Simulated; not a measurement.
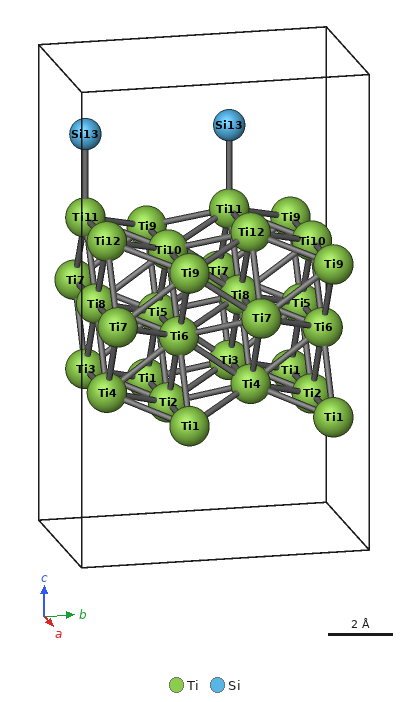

Fig. 1: The input geometry (ball-and-stick view of the 1 × 2 repeat of the cell, with the vacuum cut short, seen slightly off an axis; atoms are numbered from 1 in the order of the input). An atom can appear more than once, as a periodic image.

## Geometry relaxation, with input and output: Ti₁₂Si (part 1 of 3)

- system: Ti₁₂Si (slab, 13 atoms in the cell)
- method: DFT PBE, scalar-relativistic, plane waves, PAW, PAW set soft_1, no spin polarisation

The structure derives from an entry of the Crystallography Open Database. The input holds or restrains some coordinates. Forces given for the steps count only the free coordinates. Figures and captions count atoms from 1; the log counts them from 0 in places.

## Input file
```yaml
crystal:
  lattice:
    - [5.8763264169, 0.0, 0.0]
    - [0.0, 4.650465418, 0.0]
    - [0.0, 0.0, 21.2842241681]
  atoms:
    - { symbol: Ti, position: [0.0, 0.75, 0.1879326194] }
    - { symbol: Ti, position: [0.5, 0.75, 0.1879326194] }
    - { symbol: Ti, position: [0.25, 0.25, 0.2277825408] }
    - { symbol: Ti, position: [0.75, 0.25, 0.2277825408] }
    - { symbol: Ti, position: [0.25, 0.75, 0.3074823836] }
    - { symbol: Ti, position: [0.75, 0.75, 0.3074823836] }
    - { symbol: Ti, position: [0.0, 0.25, 0.3461292001] }
    - { symbol: Ti, position: [0.5, 0.25, 0.3461292001] }
    - { symbol: Ti, position: [0.0, 0.75, 0.4220680055] }
    - { symbol: Ti, position: [0.5, 0.75, 0.4220680055] }
    - { symbol: Ti, position: [0.25, 0.25, 0.4596937192] }
    - { symbol: Ti, position: [0.75, 0.25, 0.4596937192] }
    - { symbol: Si, position: [0.25, 0.25, 0.5874879004] }
basis:
  ecutwfc: 420
kpoints:
  mp_grid: { grid: [5, 6, 1] }
hamiltonian:
  xc: pbe
  pseudopotentials: { kind: paw, paw: { folder: soft_1 } }
scf:
  occupations: { method: gaussian, width: 0.1 }
output:
  forces: true
  eigenvalues: true
  write_density: true
  write_potential: true
  elf: true
  volumetric_format: npy
relax:
  adjacent_minimum: "off"
  f_tol: 0.025
  max_steps: 16
  constraints:
    - { sites: [0, 1, 2, 3, 4, 5, 6, 7, 8, 9, 10, 11] }
    - { sites: [12], fix: xy }
efield:
  axis: 3
  dipole_correction: true
  ramp_width: 0.04
```

Launch command:
```bash
dft run input.yaml --threads 4 --pin off --max-ram 12288MiB --backend cpu --events-out ev --progress --plain --runs-dir out
```

## The program's output
```
Engine: dft, aarch64-unknown-linux-gnu
Pseudopotentials: kind: paw
Pseudopotential: Ti, paw, valence charge 12, recommended cutoff 420 eV (normal), [file]
Pseudopotential: Si, paw, valence charge 4, recommended cutoff 420 eV (normal), [file]
Functional definition: PBE
  parameter kappa = 0.804
  parameter beta = 0.06672455060314922
  exchange = pbe_x(kappa = kappa, mu = beta*pi^2/3)
  correlation = pbe_c(beta = beta)
Crystal: 13 atoms, lattice volume = 581.648 Å³
Basis set: ecut = 420 eV, 11395 PW (Γ), exchange–correlation on 80×64×288 points (8 copies of the dense FFT grid, shifted against one another)
Bands: 89, of which v1, the nominal top of the filled ones, is band 74 counted from 1 (73 counted from 0)
Symmetry: 4 space group operations
Space group: Pmm2 (ITA 25), of the structure as read, at distance tolerance 8.3e-5 Å
k-points: 12 of 30
Non-local potential: Ti, projectors of the file, l = 0: 3, l = 1: 2, l = 2: 3, l = 3: 1
Non-local potential: Si, projectors of the file, l = 0: 2, l = 1: 2, l = 2: 1
PAW form: soft (Blöchl's): semilocal exchange-correlation on the pseudo side does not see the compensation charge
PAW one-centre angular grid: Ti, 590 points (default); XC on 64 Gauss nodes
PAW one-centre angular grid: Si, 110 points (default); XC on 64 Gauss nodes
Initial density: superposition of atomic densities (neutral atoms: chi_scale 0, normalization atom)
Initial wavefunctions: pseudopotential atomic-orbital guess
Functional: x = pbe(κ = 0.804, μ = 0.2195149727645171), c = pbe(β = 0.06672455060314922)
SCF iter   1: F=—  HF=-30636.704174 eV  |F-HF|=—  |Δ(HF+E_count)|=         —  Δρ=5.36e-2  dr2=2.34e2  ethr=3.10e-3  p=-0.000 e·Å  D=-4.91e-8 V/Å  ΔV_dip=0.00 eV  dr2_dipole=8.66e0  V_vac-E_F(+/−)=7.82/7.82 eV  ⟨swp⟩=9.8  Hψ=5033  notcnv=0
efield: sawtooth ramp at fractional position 0.8677 (placed from the atoms, in the widest stretch of the axis that holds none; the zero of the levels goes with the place), width 0.0400; the density the first Hamiltonian is built on has a dipole p = -0.000 e·Å; the dipole correction subtracts the counter field D = -4.91e-8 V/Å, which shifts the + side's vacuum level by +0.00 eV against the − side's; the planar-averaged density in the ramp window peaks in size at 7.5e-6 e/Å³
preconditioner: auto → LDOS  [metal: Δε(μ)=0.024 eV  Ē_g=2.629 eV  σ=0.100 eV  W_gap=0.13  n_scr=104 (ndim 8)  ℏωp=11.1 eV  f_vac=0.481  D(μ)=20.89/eV (n_scr^D=158)  β→1.0]
SCF iter   2: F=—  HF=-30670.615811 eV  |F-HF|=—  |Δ(HF+E_count)|=    3.39e1  Δρ=8.34e-2  dr2=1.71e3  ethr=3.10e-3  p=0.761 e·Å  D=2.37e-1 V/Å  ΔV_dip=-5.04 eV  dr2_dipole=1.10e3  V_vac-E_F(+/−)=-3.73/1.31 eV  ⟨swp⟩=21.9  Hψ=14557  notcnv=0  defer=37  recentre
SCF iter   3: F=—  HF=-30627.261487 eV  |F-HF|=—  |Δ(HF+E_count)|=    4.34e1  Δρ=3.34e-2  dr2=8.87e1  ethr=3.10e-3  p=0.061 e·Å  D=1.91e-2 V/Å  ΔV_dip=-0.41 eV  dr2_dipole=7.59e-1  V_vac-E_F(+/−)=6.63/6.98 eV  ⟨swp⟩=16.7  Hψ=8700  notcnv=1  defer=33
SCF iter   4: F=—  HF=-30624.214481 eV  |F-HF|=—  |Δ(HF+E_count)|=    3.05e0  Δρ=2.25e-2  dr2=2.03e1  ethr=3.10e-3  p=-0.625 e·Å  D=-1.95e-1 V/Å  ΔV_dip=4.14 eV  dr2_dipole=2.14e0  V_vac-E_F(+/−)=7.72/3.64 eV  ⟨swp⟩=9.5  Hψ=4358  notcnv=0  defer=35
SCF iter   5: F=—  HF=-30623.299598 eV  |F-HF|=—  |Δ(HF+E_count)|=   9.15e-1  Δρ=9.43e-3  dr2=7.00e0  ethr=3.10e-3  p=0.044 e·Å  D=1.36e-2 V/Å  ΔV_dip=-0.29 eV  dr2_dipole=4.45e0  V_vac-E_F(+/−)=3.84/4.11 eV  ⟨swp⟩=6.2  Hψ=2079  notcnv=0  defer=18
SCF iter   6: F=—  HF=-30623.725206 eV  |F-HF|=—  |Δ(HF+E_count)|=   4.26e-1  Δρ=6.39e-3  dr2=1.17e0  ethr=3.10e-3  p=0.641 e·Å  D=1.99e-1 V/Å  ΔV_dip=-4.24 eV  dr2_dipole=1.87e-1  V_vac-E_F(+/−)=-0.53/3.58 eV  ⟨swp⟩=3.8  Hψ=1994  notcnv=0  defer=24
SCF iter   7: F=—  HF=-30623.356750 eV  |F-HF|=—  |Δ(HF+E_count)|=   3.68e-1  Δρ=2.88e-3  dr2=4.87e-1  ethr=7.89e-4  p=0.381 e·Å  D=1.19e-1 V/Å  ΔV_dip=-2.52 eV  dr2_dipole=2.23e-2  V_vac-E_F(+/−)=1.21/3.64 eV  ⟨swp⟩=4.3  Hψ=1695  notcnv=0  defer=21
SCF iter   8: F=—  HF=-30623.117874 eV  |F-HF|=—  |Δ(HF+E_count)|=   2.39e-1  Δρ=2.33e-3  dr2=2.34e-1  ethr=3.29e-4  p=0.026 e·Å  D=7.94e-3 V/Å  ΔV_dip=-0.17 eV  dr2_dipole=2.24e-1  V_vac-E_F(+/−)=3.69/3.83 eV  ⟨swp⟩=2.8  Hψ=1603  notcnv=0  defer=17
SCF iter   9: F=—  HF=-30623.099512 eV  |F-HF|=—  |Δ(HF+E_count)|=   1.84e-2  Δρ=2.11e-3  dr2=2.10e-1  ethr=1.58e-4  p=-0.116 e·Å  D=-3.59e-2 V/Å  ΔV_dip=0.77 eV  dr2_dipole=8.62e-2  V_vac-E_F(+/−)=4.50/3.73 eV  ⟨swp⟩=2.3  Hψ=1557  notcnv=0  defer=16
SCF iter  10: F=—  HF=-30623.094769 eV  |F-HF|=—  |Δ(HF+E_count)|=   4.74e-3  Δρ=9.48e-4  dr2=4.21e-2  ethr=1.42e-4  p=-0.145 e·Å  D=-4.51e-2 V/Å  ΔV_dip=0.96 eV  dr2_dipole=1.55e-2  V_vac-E_F(+/−)=4.71/3.74 eV  ⟨swp⟩=1.1  Hψ=1053  notcnv=0  defer=16
SCF iter  11: F=—  HF=-30623.094191 eV  |F-HF|=—  |Δ(HF+E_count)|=   5.79e-4  Δρ=2.13e-4  dr2=2.12e-3  ethr=2.84e-5  p=-0.168 e·Å  D=-5.24e-2 V/Å  ΔV_dip=1.12 eV  dr2_dipole=5.85e-4  V_vac-E_F(+/−)=4.87/3.75 eV  ⟨swp⟩=1.9  Hψ=1109  notcnv=0  defer=16
SCF iter  12: F=—  HF=-30623.095219 eV  |F-HF|=—  |Δ(HF+E_count)|=   1.03e-3  Δρ=7.88e-5  dr2=1.07e-4  ethr=1.43e-6  p=-0.177 e·Å  D=-5.51e-2 V/Å  ΔV_dip=1.17 eV  dr2_dipole=4.74e-6  V_vac-E_F(+/−)=4.92/3.75 eV  ⟨swp⟩=3.1  Hψ=1440  notcnv=0  defer=16
SCF iter  13: F=—  HF=-30623.095236 eV  |F-HF|=—  |Δ(HF+E_count)|=   1.72e-5  Δρ=6.17e-5  dr2=1.03e-4  ethr=7.26e-8  p=-0.179 e·Å  D=-5.57e-2 V/Å  ΔV_dip=1.19 eV  dr2_dipole=3.15e-5  V_vac-E_F(+/−)=4.93/3.74 eV  ⟨swp⟩=3.4  Hψ=1513  notcnv=0  defer=16
SCF iter  14: F=-30623.095234 eV  HF=-30623.095236 eV  |F-HF|=1.54e-6  |Δ(HF+E_count)|=   2.10e-7  Δρ=1.60e-5  dr2=3.20e-6  ethr=1.06e-8  p=-0.180 e·Å  D=-5.59e-2 V/Å  ΔV_dip=1.19 eV  dr2_dipole=2.91e-7  V_vac-E_F(+/−)=4.93/3.74 eV  ⟨swp⟩=40.7  Hψ=14864  notcnv=0
WARN: efield: at this solve's end the planar-averaged density reaches 1.17e-5 e/Å³ inside the ramp window [0.8207, 0.9547] (bound 1e-5 e/Å³); the window's nearer edge stands 4.96 Å from this solve's nearest atom along the axis. Its work functions, free energy, forces, stress, dipole, levels and responses can be off, and this figure does not tell by how much. A short vacuum, a low `basis.ecutwfc` or `basis.ecutrho_ratio` and negative occupations (`scf.occupations.method`) can put density there. See the manual's quickstart, § The vacuum guard
SCF 1 converged in 14 iterations: F = -30623.095234 eV  dr2 = 3.20e-6
  Residual-converged pass: ⟨swp⟩=1.2  Hψ=1119  notcnv=0  max |occ|·‖R‖ = 7.0e-9 eV (tolerance 1.0e-8 eV)  dr2=3.20e-6  dr2_onsite=1.18e-7  max |Δocc| = 1.1e-10
  greatest PAW one-centre occupation: 0.999 electrons in one spin orbital (limit 2), on the Ti atom at site 5 (counted from 0), in its partial waves of l = 0
relax step   1: F+E_penalty+E_count = -30623.09523446 eV  Δ(F+E_penalty+E_count) = +0.000e0 eV  max|allowed force component| = 1.620e0 eV/Å  Δτ_max = 0.0000 Å  (14 SCF iters, dr2 threshold 1.56e-5 eV, accepted)
Initial density: handed on by an earlier stage of this run
Initial wavefunctions: those handed on with the density
iter 1 solved again at ethr=1.49e-3 eV; its pass at ethr=3.10e-3 eV (dr2=2.20e0 eV) is discarded
SCF iter   1: F=—  HF=-30623.409399 eV  |F-HF|=—  |Δ(HF+E_count)|=         —  Δρ=7.20e-3  dr2=2.33e0  ethr=1.49e-3  p=-0.180 e·Å  D=-5.59e-2 V/Å  ΔV_dip=1.19 eV  dr2_dipole=1.14e0  V_vac-E_F(+/−)=4.96/3.77 eV  ⟨swp⟩=1.1  Hψ=2959  notcnv=0  defer=20
efield: sawtooth ramp at fractional position 0.8631 (placed anew in the vacuum of the place that an earlier solve handed on: the zero of the levels moves with the ramp), width 0.0400; the density the first Hamiltonian is built on has a dipole p = -0.180 e·Å; the dipole correction subtracts the counter field D = -5.59e-2 V/Å, which shifts the + side's vacuum level by +1.19 eV against the − side's; the planar-averaged density in the ramp window peaks in size at 9.4e-6 e/Å³
preconditioner: auto → LDOS  [metal: Δε(μ)=0.006 eV  Ē_g=2.247 eV  σ=0.100 eV  W_gap=0.03  n_scr=104 (ndim 8)  ℏωp=11.1 eV  f_vac=0.500  D(μ)=17.89/eV (n_scr^D=128)  β→1.0]
SCF iter   2: F=—  HF=-30623.412054 eV  |F-HF|=—  |Δ(HF+E_count)|=   2.65e-3  Δρ=9.12e-3  dr2=2.60e0  ethr=1.49e-3  p=-0.221 e·Å  D=-6.88e-2 V/Å  ΔV_dip=1.46 eV  dr2_dipole=1.13e0  V_vac-E_F(+/−)=5.18/3.72 eV  ⟨swp⟩=2.5  Hψ=1335  notcnv=0  defer=20
SCF iter   3: F=—  HF=-30623.350161 eV  |F-HF|=—  |Δ(HF+E_count)|=   6.19e-2  Δρ=2.20e-3  dr2=1.13e-1  ethr=1.49e-3  p=-0.203 e·Å  D=-6.33e-2 V/Å  ΔV_dip=1.35 eV  dr2_dipole=3.49e-2  V_vac-E_F(+/−)=5.09/3.74 eV  ⟨swp⟩=1.3  Hψ=1240  notcnv=0  defer=21
SCF iter   4: F=—  HF=-30623.348189 eV  |F-HF|=—  |Δ(HF+E_count)|=   1.97e-3  Δρ=7.08e-4  dr2=1.08e-2  ethr=7.66e-5  p=-0.199 e·Å  D=-6.20e-2 V/Å  ΔV_dip=1.32 eV  dr2_dipole=5.57e-3  V_vac-E_F(+/−)=5.06/3.74 eV  ⟨swp⟩=2.1  Hψ=1143  notcnv=0  defer=24
SCF iter   5: F=—  HF=-30623.348569 eV  |F-HF|=—  |Δ(HF+E_count)|=   3.80e-4  Δρ=2.86e-4  dr2=5.18e-3  ethr=7.30e-6  p=-0.198 e·Å  D=-6.16e-2 V/Å  ΔV_dip=1.31 eV  dr2_dipole=3.28e-3  V_vac-E_F(+/−)=5.05/3.74 eV  ⟨swp⟩=2.0  Hψ=1373  notcnv=0  defer=23
SCF iter   6: F=—  HF=-30623.348470 eV  |F-HF|=—  |Δ(HF+E_count)|=   9.95e-5  Δρ=1.48e-4  dr2=3.68e-4  ethr=3.50e-6  p=-0.195 e·Å  D=-6.08e-2 V/Å  ΔV_dip=1.29 eV  dr2_dipole=3.42e-5  V_vac-E_F(+/−)=5.03/3.74 eV  ⟨swp⟩=1.9  Hψ=1092  notcnv=0  defer=25
SCF iter   7: F=-30623.348452 eV  HF=-30623.348465 eV  |F-HF|=1.28e-5  |Δ(HF+E_count)|=   4.85e-6  Δρ=4.76e-5  dr2=2.81e-5  ethr=6.76e-8  p=-0.194 e·Å  D=-6.04e-2 V/Å  ΔV_dip=1.29 eV  dr2_dipole=1.25e-6  V_vac-E_F(+/−)=5.02/3.74 eV  ⟨swp⟩=22.8  Hψ=11096  notcnv=0
SCF 2 converged in 7 iterations: F = -30623.348452 eV  dr2 = 2.81e-5
  Residual-converged pass: ⟨swp⟩=1.2  Hψ=1118  notcnv=0  max |occ|·‖R‖ = 7.0e-9 eV (tolerance 1.0e-8 eV)  dr2=2.81e-5  dr2_onsite=1.24e-6  max |Δocc| = 4.6e-11
relax step   2: F+E_penalty+E_count = -30623.34845223 eV  Δ(F+E_penalty+E_count) = -2.532e-1 eV  max|allowed force component| = 8.825e-1 eV/Å  Δτ_max = 0.1950 Å  (7 SCF iters, dr2 threshold 1.00e-4 eV, accepted)
iter 1 solved again at ethr=2.28e-3 eV; its pass at ethr=3.10e-3 eV (dr2=3.38e0 eV) is discarded
```

Timing: the PBE relaxation behind this (13 atoms in its input) needed 1.9 min of wall time on 4 threads of Arm Neoverse V2, with a peak memory of 1.5 GiB. The host was shared with other jobs. The program was a development build.
